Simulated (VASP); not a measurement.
# PtSe₂: electron bands, by element

Two layers of PtSe₂, with a = 3.724 Å in the plane. Calculated in VASP with the PBE functional (a plane-wave cutoff of 300 eV and 9 × 9 × 1 k-points). The size of the dots shows how much of each state lies on each element, as shares of the weight projected on atoms.

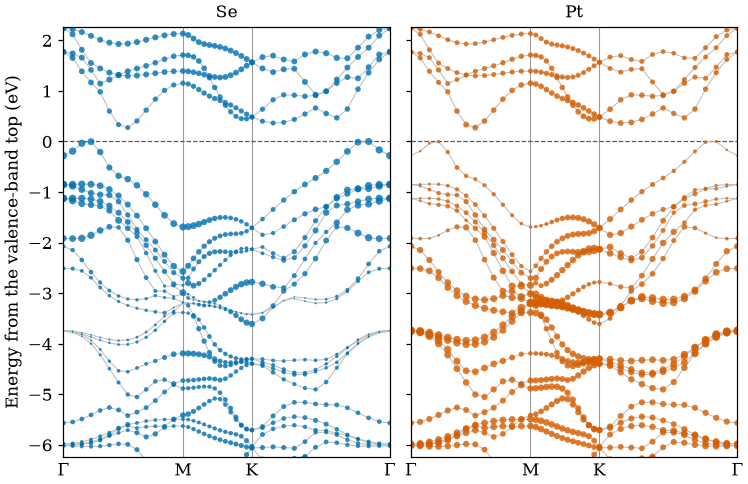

At the valence-band top, between Γ and K (about 15 % of the way from Γ), 85 % of the weight lies on Se and 15 % on Pt. At the conduction-band bottom, between M and Γ (about 46 % of the way from M), 58 % of the weight lies on Pt and 42 % on Se. Along this path the valence-band top lies between Γ and K (about 15 % of the way from Γ) and the conduction-band bottom between M and Γ (about 46 % of the way from M). That makes an indirect gap of 0.27 eV. Vertical transitions start at 0.84 eV, between Γ and K (about 31 % of the way from Γ). Another maximum, between Γ and M (about 23 % of the way from Γ), lies only 3 meV lower. Spin–orbit coupling is left out.

Run time: 45 s on 2 MPI ranks of Intel Xeon 6975P-C (Granite Rapids), shared host (VASP, SCF, bands and DOS, PBE+D3(BJ), PtSe2, 6 atoms, k-mesh 9×9×1, cutoff 300 eV).
